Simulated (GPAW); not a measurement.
# The K edge of Be beside the emission into the same level

Beryllium (Be) in the hexagonal space group P6₃/mmc, with a = 2.285 Å and c = 3.584 Å. The nearest neighbours of the Be atom in question are 12 Be at 2.23 to 2.29 Å. The Be K edge was computed with revPBE in GPAW, from dipole transitions into the empty bands. The core level stays filled, so the final states are those of the ground state. Each line is drawn as a Gaussian of 0.9 eV full width that widens to 3.5 eV at 25 eV.

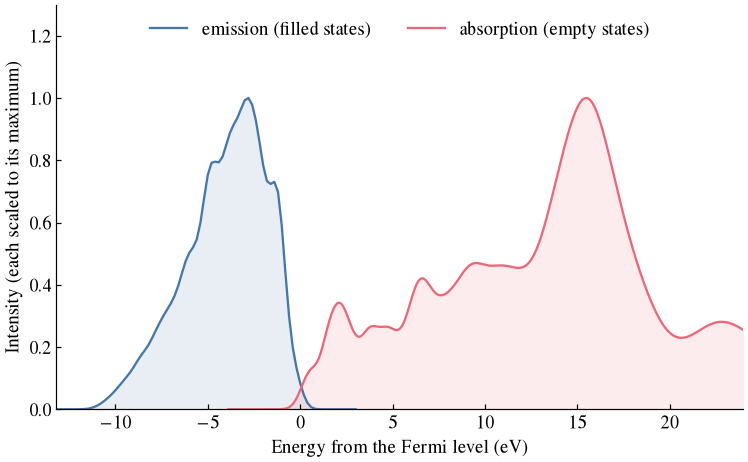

The emission is strongest 2.8 eV below the Fermi level, the absorption 15.5 eV above it. There is no gap on the mesh used, so the filled and empty parts meet. Both parts show p states of the Be atom: emission the filled ones, absorption the empty ones. Small even ripples can come from the mesh. Part of the fall towards the end of the range may be lost weight, since the method's partial waves grow incomplete there. The missing core hole would change the absorption, in the first few eV most of all.

What the underlying runs cost (GPAW, revPBE, Be, 2 atoms, cutoff 430 eV), all on 4 MPI ranks of Arm Neoverse V2, shared host:

| run | k-mesh | spectrum's k-mesh | empty bands | wall time |
| --- | --- | --- | --- | --- |
| SCF | 12×12×7 | – | – | 4 s |
| core-level spectrum | 17×17×10 | 15×15×9 | 13 | 21 s |
